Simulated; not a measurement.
# Bi₂Se₃: from ε₂ to the dielectric constant ε∞

Paraguanajuatite (Bi₂Se₃), trigonal, space group R3̄m (No. 166), with a = 4.143 Å and c = 28.636 Å. The run used r²SCAN, for independent particles, on a mesh of 8 × 8 × 8 k-points with the bands interpolated in between, with Gaussian lines of 0.17 eV full width. The field points across the optic axis.

All transitions between bands add to the electrons' share of the dielectric constant, ε∞, each weighted by the inverse of its energy.

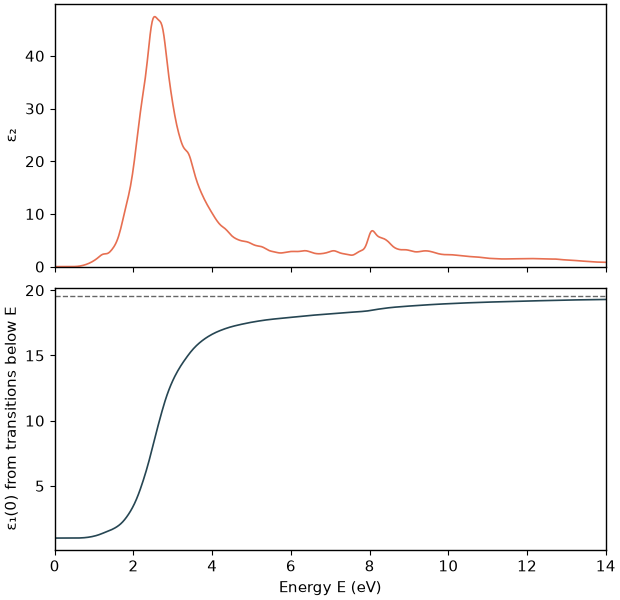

The lower curve adds up the transitions by ε₁(0) = 1 + (2/π) ∫ ε₂(E)/E dE, from zero to the energy on the axis. The dashed line marks where the run's own curve of ε₁ starts, 19.59. Half of what exceeds 1 is reached at 2.7 eV; transitions above 8 eV add 1.15. The integral ends at 19.29, so a small part comes from transitions beyond the plot. Weighted with E instead of 1/E, the same integral counts electrons: up to 14 eV it comes to 25.6 electrons for each Bi₂Se₃.

Local fields, left out here, as a rule lower ε∞. Two errors of the gap work against each other: r²SCAN as a rule makes it too small, and leaving out spin–orbit coupling, which is sizeable for Bi, as a rule makes it too large.

Unless a measurement is named, the values are calculated.

Measured cost: 3.9 min on 4 threads of Arm Neoverse V2, shared host (SCF, optical response and bands, r2SCAN, Bi2Se3, 5 atoms, k-mesh 6×6×6, cutoff 500 eV, dense mesh 8×8×8).
